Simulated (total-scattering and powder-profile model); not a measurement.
# K₂CuF₄: one structure, two pair distribution functions

K₂CuF₄ (space group I4/mcm, No. 140); a = 5.801 Å and c = 25.288 Å (computed by DFT). Both functions were computed from this structure, cut at Q = 20 Å⁻¹.

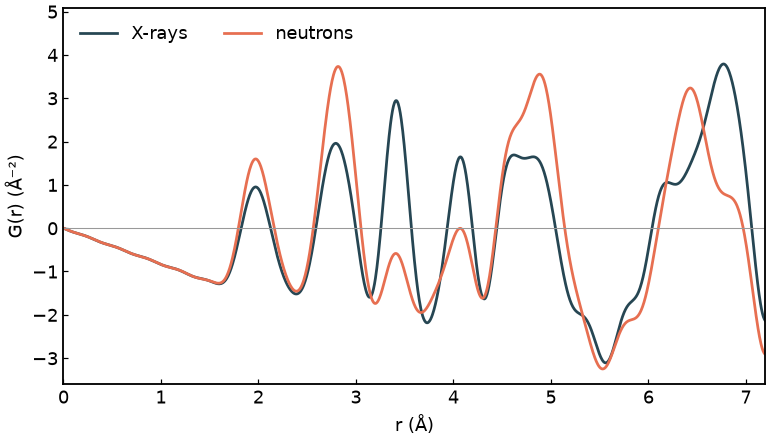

Every pair of atoms contributes at the same distance to both curves, but not with the same weight, since it counts by the product of what both atoms scatter. Cu–Cu pairs, nearest at 4.10 Å, have a weight of 3.88 with X-rays and 2.06 with neutrons (1 would be a pair of average scatterers). X-rays weigh atoms by their electrons (Cu 29, K 19 and F 9), neutrons by nuclear scattering lengths (Cu 7.7 fm, K 3.7 fm and F 5.7 fm). The structure is taken as given: this run doesn't tell whether it is the form that the compound takes at room conditions.
